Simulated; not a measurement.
**Geometry relaxation, with input and output: GdBi2BrO4 (part 1 of 2)**

System: GdBi2BrO4 (P4/mmm, 8 atoms in the cell).
Method: DFT PBEsol, scalar-relativistic, plane waves, PAW, spin-polarised.

The structure derives from an entry of the Crystallography Open Database. Figures and captions count atoms from 1; the log counts them from 0 in places.

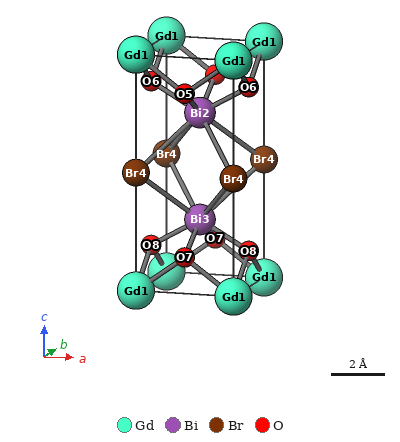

The input geometry (ball-and-stick view of the cell of the calculation, seen slightly off an axis; atoms are numbered from 1 in the order of the input). An atom can appear more than once, as a periodic image.

Results in brief:

```tsv
quantity	value
outcome	converged
space group (tolerance 0.01 Å)	P4/mmm (123)
electrons treated	79
free energy	−38697.7712 eV
Fermi energy	10.116 eV
gap on the k-point mesh	0.91 eV
net moment of the cell	7.00 μB
integrated absolute moment	7.00 μB
pressure	−0.01 GPa
final volume	137.86 Å³
largest force (length of the vector) at the end	under 0.001 eV/Å
final cell	a = 3.886 Å, b = 3.886 Å, c = 9.129 Å, α = 90.00°, β = 90.00°, γ = 90.00°
hardware	8 threads of Intel Xeon @ 2.50GHz (Skylake/Cascade Lake), 32 GiB of memory available, shared host
wall time	37 s (CPU time 4.5 min)
peak memory	0.94 GiB
```

Notes:

The electronic state found may not be the lowest one. Semilocal DFT without U tends to delocalise the f electrons of such compounds and to underestimate the gap. Spin–orbit coupling is left out, which matters for Bi.

The input:
```yaml
crystal:
  lattice:
    - [3.90874289, 0.0, 0.0]
    - [0.0, 3.90874289, 0.0]
    - [0.0, 0.0, 9.20247183]
  atoms:
    - { symbol: Gd, position: [0.0, 0.0, 0.0], spin: 7.51 }
    - { symbol: Bi, position: [0.5, 0.5, 0.7265] }
    - { symbol: Bi, position: [0.5, 0.5, 0.2735] }
    - { symbol: Br, position: [0.0, 0.0, 0.5] }
    - { symbol: O, position: [0.5, 0.0, 0.847] }
    - { symbol: O, position: [0.0, 0.5, 0.847] }
    - { symbol: O, position: [0.5, 0.0, 0.153] }
    - { symbol: O, position: [0.0, 0.5, 0.153] }
basis:
  ecutwfc: 420
kpoints:
  mp_grid: { grid: [6, 6, 4] }
hamiltonian:
  xc: pbesol
scf:
  occupations: { method: gaussian, width: 0.02 }
  lower_state_search: "off"
output:
  forces: true
  stress: true
  eigenvalues: true
  populations: true
  hubbard: { sites: [{ species: Gd, l: f }] }
magnetization:
  spin_polarized: true
relax:
  adjacent_minimum: "off"
  f_tol: 0.005
  max_steps: 80
  cell: { stress_tol: 0.05 }
```

Run as:
```bash
dft run input.yaml --threads 8 --pin off --max-ram 14336MiB --backend cpu --events-out ev --progress --plain --runs-dir out
```

The program's output:
```
Gd: projections on atomic orbitals take those of the free atom [Kr 4d10] 4f7 5s2 5p6 5d1 6s2, of charge +0.00 (hamiltonian.pseudopotentials.projection_atoms); the dataset's partial waves leave at most 2.5e-4 of an orbital's norm unspanned inside its sphere
Engine: dft, x86_64-unknown-linux-gnu
Pseudopotentials: kind: paw
Pseudopotential: Gd, paw, valence charge 18, recommended cutoff 420 eV (normal), Gd.paw
Pseudopotential: Bi, paw, valence charge 15, recommended cutoff 420 eV (normal), Bi.paw
Pseudopotential: Br, paw, valence charge 7, recommended cutoff 420 eV (normal), Br.paw
Pseudopotential: O, paw, valence charge 6, recommended cutoff 420 eV (normal), O.paw
Functional definition: PBEsol
  exchange = pbesol_x
  correlation = pbesol_c
Crystal: 8 atoms, lattice volume = 140.598 Å³
Basis set: ecut = 420 eV, 2751 PW (Γ), exchange–correlation on 54×54×128 points (8 copies of the dense FFT grid, shifted against one another)
Bands: 52, of which v1, the nominal top of the filled ones, is band 40 counted from 1 (39 counted from 0)
Symmetry: 16 space group operations
Space group: P4/mmm (ITA 123), of the structure as read, at distance tolerance 5.2e-5 Å
Magnetic group: BNS 123.339 (UNI 999), of the structure as read, at distance tolerance 5.2e-5 Å
k-points: 30 of 144
Non-local potential: Gd, projectors of the file, l = 0: 3, l = 1: 2, l = 2: 2, l = 3: 3
Non-local potential: Bi, projectors of the file, l = 0: 2, l = 1: 2, l = 2: 2, l = 3: 2
Non-local potential: Br, projectors of the file, l = 0: 2, l = 1: 2, l = 2: 2
Non-local potential: O, projectors of the file, l = 0: 2, l = 1: 2, l = 2: 1
PAW form: soft (Blöchl's): semilocal exchange-correlation on the pseudo side does not see the compensation charge
PAW frozen core: Gd, regenerated for the run's functional, and the local potential with it (the file was generated under x = pbe(κ = 0.804, μ = 0.2195149727645171), c = pbe(β = 0.06672455060314922))
PAW frozen core: Bi, regenerated for the run's functional, and the local potential with it (the file was generated under x = pbe(κ = 0.804, μ = 0.2195149727645171), c = pbe(β = 0.06672455060314922))
PAW frozen core: Br, regenerated for the run's functional, and the local potential with it (the file was generated under x = pbe(κ = 0.804, μ = 0.2195149727645171), c = pbe(β = 0.06672455060314922))
PAW frozen core: O, regenerated for the run's functional, and the local potential with it (the file was generated under x = pbe(κ = 0.804, μ = 0.2195149727645171), c = pbe(β = 0.06672455060314922))
PAW one-centre angular grid: Gd, 590 points (default); XC on 64 Gauss nodes
PAW one-centre angular grid: Bi, 590 points (default); XC on 64 Gauss nodes
PAW one-centre angular grid: Br, 110 points (default); XC on 64 Gauss nodes
PAW one-centre angular grid: O, 110 points (default); XC on 64 Gauss nodes
Initial density: superposition of atomic densities (chi_scale 0.1, normalization cell, long waves kept (reshape's long-wave potential 0.19 eV rms))
Starting moments: Σ|m| = 7.51 μB on 1 of 8 sites
Initial wavefunctions: pseudopotential atomic-orbital guess
Functional: x = pbesol(κ = 0.804, μ = 0.12345679012345678), c = pbesol(β = 0.046)
SCF iter   1: F=—  HF=-38708.406366 eV  |F-HF|=—  |Δ(HF+E_count)|=         —  Δρ=4.07e-1 (↑1.32e-1 ↓4.07e-1)  dr2=6.52e2  dr2_m=2.90e1  M=1.195 μB ∫|m|=1.198 μB  β_m=0.02  ethr=3.10e-3  ⟨swp⟩=6.5  Hψ=11614  notcnv=0
Mixer restart at iter 1: flushing history
preconditioner: auto → Kerker (q_TF=auto, 2.478 Å⁻¹)  [metal: Δε(μ)=0.007 eV  Ē_g=14.905 eV  σ=0.020 eV  W_gap=0.19  n_scr=38 (ndim 8)  ℏωp=27.5 eV  f_vac=0.000  D(μ)=10.64/eV (n_scr^D=126)]
spin=Collinear: Kerker preconditioning applied to the charge; magnetization (m = ρ↑ − ρ↓) channel mixes plain (no charge-response kernel on spin).
SCF iter   2: F=—  HF=-38697.545022 eV  |F-HF|=—  |Δ(HF+E_count)|=    1.09e1  Δρ=1.17e-1 (↑1.17e-1 ↓9.83e-2)  dr2=9.99e1  dr2_m=3.51e0  M=5.113 μB ∫|m|=5.142 μB  β_m=0.07  ethr=3.10e-3  ⟨swp⟩=2.8  Hψ=6120  notcnv=0  defer=318
Mixer restart at iter 2: flushing history
SCF iter   3: F=—  HF=-38696.798752 eV  |F-HF|=—  |Δ(HF+E_count)|=   7.46e-1  Δρ=1.28e-1 (↑1.04e-1 ↓1.28e-1)  dr2=5.48e0  dr2_m=1.68e1  M=7.000 μB ∫|m|=7.096 μB  β_m=0.21  ethr=3.10e-3  ⟨swp⟩=3.4  Hψ=6466  notcnv=0  defer=315
Mixer restart at iter 3: flushing history
SCF iter   4: F=—  HF=-38696.500116 eV  |F-HF|=—  |Δ(HF+E_count)|=   2.99e-1  Δρ=1.03e-1 (↑8.38e-2 ↓1.03e-1)  dr2=5.26e0  dr2_m=1.08e1  M=7.000 μB ∫|m|=7.030 μB  β_m=0.36  ethr=3.10e-3  ⟨swp⟩=1.7  Hψ=4698  notcnv=0  defer=288
Mixer restart at iter 4: flushing history
SCF iter   5: F=—  HF=-38695.904244 eV  |F-HF|=—  |Δ(HF+E_count)|=   5.96e-1  Δρ=6.95e-2 (↑5.63e-2 ↓6.95e-2)  dr2=4.92e0  dr2_m=4.61e0  M=7.000 μB ∫|m|=7.000 μB  β_m=0.69  ethr=3.10e-3  ⟨swp⟩=2.0  Hψ=5739  notcnv=0  defer=287
Mixer restart at iter 5: flushing history
SCF iter   6: F=—  HF=-38695.175778 eV  |F-HF|=—  |Δ(HF+E_count)|=   7.28e-1  Δρ=3.00e-2 (↑2.46e-2 ↓3.00e-2)  dr2=4.08e0  dr2_m=5.87e-1  M=7.000 μB ∫|m|=7.000 μB  β_m=1.00  ethr=3.10e-3  ⟨swp⟩=2.1  Hψ=5955  notcnv=0  defer=260
SCF iter   7: F=—  HF=-38695.500311 eV  |F-HF|=—  |Δ(HF+E_count)|=   3.25e-1  Δρ=1.45e-2 (↑6.57e-3 ↓1.45e-2)  dr2=4.88e-1  dr2_m=9.82e-2  M=7.000 μB ∫|m|=7.001 μB  β_m=0.30  ethr=3.10e-3  ⟨swp⟩=4.2  Hψ=6982  notcnv=0  defer=244
Mixer restart at iter 7: flushing history
spin-set hold released at iteration 7 (site moments contracting): the magnetisation degrees of freedom join the quasi-Newton model from the next iteration; the mixer history was flushed
SCF iter   8: F=—  HF=-38696.667881 eV  |F-HF|=—  |Δ(HF+E_count)|=    1.17e0  Δρ=9.46e-3 (↑4.91e-3 ↓9.46e-3)  dr2=2.78e-1  dr2_m=4.46e-2  M=7.000 μB ∫|m|=7.001 μB  β_m=0.65  ethr=6.17e-4  ⟨swp⟩=2.5  Hψ=5474  notcnv=0  defer=208
SCF iter   9: F=—  HF=-38697.783179 eV  |F-HF|=—  |Δ(HF+E_count)|=    1.12e0  Δρ=3.65e-3 (↑3.65e-3 ↓2.73e-3)  dr2=9.68e-2  dr2_m=1.22e-3  M=7.000 μB ∫|m|=7.002 μB  β_m=0.55  ethr=3.52e-4  ⟨swp⟩=3.2  Hψ=6335  notcnv=0  defer=208
SCF iter  10: F=—  HF=-38697.761869 eV  |F-HF|=—  |Δ(HF+E_count)|=   2.13e-2  Δρ=1.27e-3 (↑1.27e-3 ↓1.08e-3)  dr2=4.30e-2  dr2_m=1.82e-4  M=7.000 μB ∫|m|=7.001 μB  β_m=0.78  ethr=1.22e-4  ⟨swp⟩=3.0  Hψ=6107  notcnv=0  defer=208
SCF iter  11: F=—  HF=-38697.758425 eV  |F-HF|=—  |Δ(HF+E_count)|=   3.44e-3  Δρ=6.63e-4 (↑6.63e-4 ↓6.24e-4)  dr2=2.33e-2  dr2_m=1.92e-5  M=7.000 μB ∫|m|=7.001 μB  β_m=0.89  ethr=5.44e-5  ⟨swp⟩=2.1  Hψ=3677  notcnv=0  defer=208
SCF iter  12: F=—  HF=-38697.754681 eV  |F-HF|=—  |Δ(HF+E_count)|=   3.74e-3  Δρ=2.70e-4 (↑2.61e-4 ↓2.70e-4)  dr2=3.52e-3  dr2_m=3.18e-6  M=7.000 μB ∫|m|=7.001 μB  β_m=0.94  ethr=2.96e-5  ⟨swp⟩=2.7  Hψ=4143  notcnv=0  defer=208
SCF iter  13: F=—  HF=-38697.753906 eV  |F-HF|=—  |Δ(HF+E_count)|=   7.75e-4  Δρ=2.77e-4 (↑2.75e-4 ↓2.77e-4)  dr2=5.93e-4  dr2_m=7.80e-6  M=7.000 μB ∫|m|=7.001 μB  β_m=0.88  ethr=4.46e-6  ⟨swp⟩=2.1  Hψ=4606  notcnv=0  defer=208
SCF iter  14: F=—  HF=-38697.753847 eV  |F-HF|=—  |Δ(HF+E_count)|=   5.91e-5  Δρ=1.54e-4 (↑1.49e-4 ↓1.54e-4)  dr2=1.44e-4  dr2_m=2.75e-7  M=7.000 μB ∫|m|=7.001 μB  β_m=0.94  ethr=7.51e-7  ⟨swp⟩=2.0  Hψ=5663  notcnv=0  defer=207
SCF iter  15: F=—  HF=-38697.753882 eV  |F-HF|=—  |Δ(HF+E_count)|=   3.52e-5  Δρ=3.86e-5 (↑3.86e-5 ↓3.83e-5)  dr2=2.32e-5  dr2_m=5.62e-8  M=7.000 μB ∫|m|=7.001 μB  β_m=0.97  ethr=1.82e-7  ⟨swp⟩=2.0  Hψ=5297  notcnv=0  defer=207
SCF iter  16: F=—  HF=-38697.753897 eV  |F-HF|=—  |Δ(HF+E_count)|=   1.47e-5  Δρ=1.79e-5 (↑1.48e-5 ↓1.79e-5)  dr2=3.26e-6  dr2_m=2.35e-8  M=7.000 μB ∫|m|=7.001 μB  β_m=0.99  ethr=2.94e-8  ⟨swp⟩=2.0  Hψ=4973  notcnv=0  defer=207
SCF iter  17: F=—  HF=-38697.753898 eV  |F-HF|=—  |Δ(HF+E_count)|=   8.55e-7  Δρ=4.31e-6 (↑3.81e-6 ↓4.31e-6)  dr2=1.99e-7  dr2_m=5.87e-10  M=7.000 μB ∫|m|=7.001 μB  β_m=0.99  ethr=4.13e-9  ⟨swp⟩=2.6  Hψ=5142  notcnv=0  defer=207
SCF iter  18: F=-38697.753898 eV  HF=-38697.753898 eV  |F-HF|=2.85e-8  |Δ(HF+E_count)|=   1.45e-8  Δρ=1.89e-6 (↑1.89e-6 ↓1.77e-6)  dr2=5.61e-8  dr2_m=1.95e-10  M=7.000 μB ∫|m|=7.001 μB  ethr=1.27e-10  ⟨swp⟩=13.6  Hψ=15487  notcnv=0
SCF 1 converged in 18 iterations: F = -38697.753898 eV  dr2 = 5.61e-8
  greatest PAW one-centre occupation: 0.999 electrons in one spin orbital (limit 2), on the Gd atom at site 0 (counted from 0), in its partial waves of l = 0
relax step   1: F+E_penalty+E_count = -38697.75389772 eV  Δ(F+E_penalty+E_count) = +0.000e0 eV  max|allowed force component| = 2.581e-1 eV/Å  Δτ_max = 0.0000 Å  P = -2.101 GPa  Ω = 140.598 Å³  (18 SCF iters, dr2 threshold 1.00e-7 eV, accepted)
Crystal: 8 atoms, lattice volume = 137.031 Å³
Basis set: ecut = 420 eV, 2711 PW (Γ), exchange–correlation on 54×54×128 points (8 copies of the dense FFT grid, shifted against one another)
Initial density: handed on by an earlier stage of this run
Starting moments: Σ|m| = 7.51 μB on 1 of 8 sites; this step starts from the density that it was given
Initial wavefunctions: those handed on with the density
iter 1 solved again at ethr=2.14e-5 eV; its pass at ethr=3.10e-3 eV (dr2=1.69e-2 eV) is discarded
SCF iter   1: F=—  HF=-38697.772717 eV  |F-HF|=—  |Δ(HF+E_count)|=         —  Δρ=2.57e-3 (↑2.55e-3 ↓2.57e-3)  dr2=1.67e-2  dr2_m=5.43e-3  M=7.000 μB ∫|m|=7.001 μB  β_m=0.30  ethr=2.14e-5  ⟨swp⟩=2.7  Hψ=15523  notcnv=0
preconditioner: auto → Resta (q_TF=auto, 2.489 Å⁻¹)  ε∞=4.1  [insulator: Δε(μ)=0.989 eV  Ē_g=15.722 eV  σ=0.020 eV  W_gap=1.00  n_scr=38 (ndim 8)  ℏωp=27.8 eV  f_vac=0.010  D(μ)=0.00/eV (n_scr^D=0)  ε∞_Penn≈4.1]
spin=Collinear: Resta preconditioning applied to the charge; magnetization (m = ρ↑ − ρ↓) channel mixes plain (no charge-response kernel on spin).
SCF iter   2: F=—  HF=-38697.771348 eV  |F-HF|=—  |Δ(HF+E_count)|=   1.37e-3  Δρ=1.74e-3 (↑1.68e-3 ↓1.74e-3)  dr2=5.32e-3  dr2_m=2.86e-3  M=7.000 μB ∫|m|=7.001 μB  β_m=0.51  ethr=2.12e-5  ⟨swp⟩=2.1  Hψ=3863  notcnv=0
SCF iter   3: F=—  HF=-38697.771431 eV  |F-HF|=—  |Δ(HF+E_count)|=   8.30e-5  Δρ=6.64e-4 (↑5.63e-4 ↓6.64e-4)  dr2=7.84e-4  dr2_m=3.28e-4  M=7.000 μB ∫|m|=7.001 μB  β_m=0.58  ethr=6.73e-6  ⟨swp⟩=2.4  Hψ=5959  notcnv=0
SCF iter   4: F=—  HF=-38697.771484 eV  |F-HF|=—  |Δ(HF+E_count)|=   5.32e-5  Δρ=9.97e-5 (↑9.97e-5 ↓9.97e-5)  dr2=5.94e-5  dr2_m=2.23e-6  M=7.000 μB ∫|m|=7.001 μB  β_m=0.71  ethr=9.93e-7  ⟨swp⟩=2.0  Hψ=5753  notcnv=0
SCF iter   5: F=—  HF=-38697.771502 eV  |F-HF|=—  |Δ(HF+E_count)|=   1.76e-5  Δρ=7.29e-5 (↑7.29e-5 ↓5.13e-5)  dr2=2.46e-5  dr2_m=2.56e-7  M=7.000 μB ∫|m|=7.001 μB  β_m=0.66  ethr=7.52e-8  ⟨swp⟩=2.0  Hψ=5746  notcnv=0
SCF iter   6: F=—  HF=-38697.771501 eV  |F-HF|=—  |Δ(HF+E_count)|=   3.39e-7  Δρ=1.82e-5 (↑1.82e-5 ↓1.77e-5)  dr2=1.86e-6  dr2_m=1.25e-7  M=7.000 μB ∫|m|=7.001 μB  β_m=0.83  ethr=3.11e-8  ⟨swp⟩=2.0  Hψ=5015  notcnv=0
iter 7 did not close the SCF: its close was put off until two iterations running show no level that it waits for move by more than its bar (scf_convergence_deferred on its scf_iter line)
SCF iter   7: F=-38697.771503 eV  HF=-38697.771503 eV  |F-HF|=6.75e-8  |Δ(HF+E_count)|=   2.02e-6  Δρ=4.94e-6 (↑4.94e-6 ↓3.93e-6)  dr2=9.96e-8  dr2_m=4.97e-9  M=7.000 μB ∫|m|=7.001 μB  β_m=0.91  ethr=1.01e-9  ⟨swp⟩=7.2  Hψ=13092  notcnv=0
iter 8 did not close the SCF: its close was put off until two iterations running show no level that it waits for move by more than its bar (scf_convergence_deferred on its scf_iter line)
SCF iter   8: F=-38697.771504 eV  HF=-38697.771504 eV  |F-HF|=4.63e-9  |Δ(HF+E_count)|=   1.15e-7  Δρ=1.40e-6 (↑1.08e-6 ↓1.40e-6)  dr2=8.82e-9  dr2_m=1.10e-10  M=7.000 μB ∫|m|=7.001 μB  β_m=0.96  ethr=1.26e-10  ⟨swp⟩=1.9  Hψ=9108  notcnv=0
SCF iter   9: F=-38697.771504 eV  HF=-38697.771504 eV  |F-HF|=8.00e-11  |Δ(HF+E_count)|=   7.68e-9  Δρ=4.00e-7 (↑4.00e-7 ↓2.87e-7)  dr2=6.36e-10  dr2_m=2.07e-11  M=7.000 μB ∫|m|=7.001 μB  ethr=1.12e-11  ⟨swp⟩=1.0  Hψ=8720  notcnv=0
SCF 2 converged in 9 iterations: F = -38697.771504 eV  dr2 = 6.36e-10
[... from here on the iterations of each SCF are left out, up to the last one ...]
relax step   2: F+E_penalty+E_count = -38697.77150353 eV  Δ(F+E_penalty+E_count) = -1.761e-2 eV  max|allowed force component| = 1.879e-1 eV/Å  Δτ_max = 0.0128 Å  P = +1.284 GPa  Ω = 137.031 Å³  energy of the carried Pulay correction = +8.865e-3 eV  (9 SCF iters, dr2 threshold 8.00e-7 eV, accepted)
Crystal: 8 atoms, lattice volume = 137.648 Å³
Basis set: ecut = 420 eV, 2719 PW (Γ), exchange–correlation on 54×54×128 points (8 copies of the dense FFT grid, shifted against one another)
preconditioner: auto → Resta (q_TF=auto, 2.487 Å⁻¹)  ε∞=4.1  [insulator: Δε(μ)=0.910 eV  Ē_g=15.683 eV  σ=0.020 eV  W_gap=1.00  n_scr=38 (ndim 8)  ℏωp=27.8 eV  f_vac=0.014  D(μ)=0.00/eV (n_scr^D=0)  ε∞_Penn≈4.1]
spin=Collinear: Resta preconditioning applied to the charge; magnetization (m = ρ↑ − ρ↓) channel mixes plain (no charge-response kernel on spin).
SCF 3 converged in 6 iterations: F = -38697.777133 eV  dr2 = 5.75e-7
relax step   3: F+E_penalty+E_count = -38697.77713301 eV  Δ(F+E_penalty+E_count) = -5.629e-3 eV  max|allowed force component| = 6.432e-2 eV/Å  Δτ_max = 0.0228 Å  P = +0.072 GPa  Ω = 137.648 Å³  energy of the carried Pulay correction = +7.314e-3 eV  (6 SCF iters, dr2 threshold 8.00e-7 eV, accepted)
Crystal: 8 atoms, lattice volume = 138.126 Å³
preconditioner: auto → Resta (q_TF=auto, 2.486 Å⁻¹)  ε∞=4.1  [insulator: Δε(μ)=0.900 eV  Ē_g=15.679 eV  σ=0.020 eV  W_gap=1.00  n_scr=38 (ndim 8)  ℏωp=27.7 eV  f_vac=0.013  D(μ)=0.00/eV (n_scr^D=0)  ε∞_Penn≈4.1]
spin=Collinear: Resta preconditioning applied to the charge; magnetization (m = ρ↑ − ρ↓) channel mixes plain (no charge-response kernel on spin).
SCF 4 converged in 6 iterations: F = -38697.776787 eV  dr2 = 8.22e-8
relax step   4: F+E_penalty+E_count = -38697.77678675 eV  Δ(F+E_penalty+E_count) = +3.463e-4 eV  max|allowed force component| = 5.141e-3 eV/Å  Δτ_max = 0.0093 Å  P = -0.100 GPa  Ω = 138.126 Å³  energy of the carried Pulay correction = +6.119e-3 eV  (6 SCF iters, dr2 threshold 2.59e-7 eV, accepted)
Crystal: 8 atoms, lattice volume = 137.983 Å³
preconditioner: auto → Resta (q_TF=auto, 2.486 Å⁻¹)  ε∞=4.1  [insulator: Δε(μ)=0.915 eV  Ē_g=15.680 eV  σ=0.020 eV  W_gap=1.00  n_scr=38 (ndim 8)  ℏωp=27.7 eV  f_vac=0.012  D(μ)=0.00/eV (n_scr^D=0)  ε∞_Penn≈4.1]
spin=Collinear: Resta preconditioning applied to the charge; magnetization (m = ρ↑ − ρ↓) channel mixes plain (no charge-response kernel on spin).
SCF 5 converged in 5 iterations: F = -38697.777236 eV  dr2 = 2.75e-8
relax step   5: F+E_penalty+E_count = -38697.77723621 eV  Δ(F+E_penalty+E_count) = -4.495e-4 eV  max|allowed force component| = 3.421e-4 eV/Å  Δτ_max = 0.0012 Å  P = +0.001 GPa  Ω = 137.983 Å³  energy of the carried Pulay correction = +6.477e-3 eV  (5 SCF iters, dr2 threshold 5.73e-8 eV, accepted)
Initial wavefunctions: pseudopotential atomic-orbital guess (no wavefunctions were taken with the density)
preconditioner: auto → Resta (q_TF=auto, 2.486 Å⁻¹)  ε∞=4.1  [insulator: Δε(μ)=0.912 eV  Ē_g=15.681 eV  σ=0.020 eV  W_gap=1.00  n_scr=38 (ndim 8)  ℏωp=27.7 eV  f_vac=0.013  D(μ)=0.00/eV (n_scr^D=0)  ε∞_Penn≈4.1]
spin=Collinear: Resta preconditioning applied to the charge; magnetization (m = ρ↑ − ρ↓) channel mixes plain (no charge-response kernel on spin).
SCF 6 converged in 7 iterations: F = -38697.771169 eV  dr2 = 1.35e-11
relax step   6: F+E_penalty+E_count = -38697.77116879 eV  Δ(F+E_penalty+E_count) = +6.067e-3 eV  max|allowed force component| = 4.457e-4 eV/Å  Δτ_max = 0.0000 Å  P = -0.067 GPa  Ω = 137.983 Å³  stress off target by 7.28e-2 GPa  SCF on the basis re-selected at this cell (its energy is not comparable with the rows above)  (7 SCF iters)
basis re-selected at this cell: Δ(F+E_penalty+E_count) = +6.067e-3 eV, ΔP = -0.068 GPa vs the last step (what re-selecting the basis moved, of the pressure what is left beyond the Pulay correction that the steps carried, after the strain that the cell walked since its last selection, with what the two solves' SCF thresholds leave and, on support functions, any second-order correction that the steps lacked; it is no measure of the basis error at this ecutwfc). This SCF's stress stands 7.28e-2 GPa from its target on what of the cell is left free (relax.cell.stress_tol is 5.00e-2 GPa) and its largest allowed force component is 4.46e-4 eV/Å (relax.f_tol is 5.00e-3 eV/Å): not within both, so this SCF does not close the relaxation
Crystal: 8 atoms, lattice volume = 137.861 Å³
preconditioner: auto → Resta (q_TF=auto, 2.487 Å⁻¹)  ε∞=4.1  [insulator: Δε(μ)=0.913 eV  Ē_g=15.683 eV  σ=0.020 eV  W_gap=1.00  n_scr=38 (ndim 8)  ℏωp=27.8 eV  f_vac=0.012  D(μ)=0.00/eV (n_scr^D=0)  ε∞_Penn≈4.1]
spin=Collinear: Resta preconditioning applied to the charge; magnetization (m = ρ↑ − ρ↓) channel mixes plain (no charge-response kernel on spin).
SCF 7 converged in 6 iterations: F = -38697.771504 eV  dr2 = 2.90e-9
```
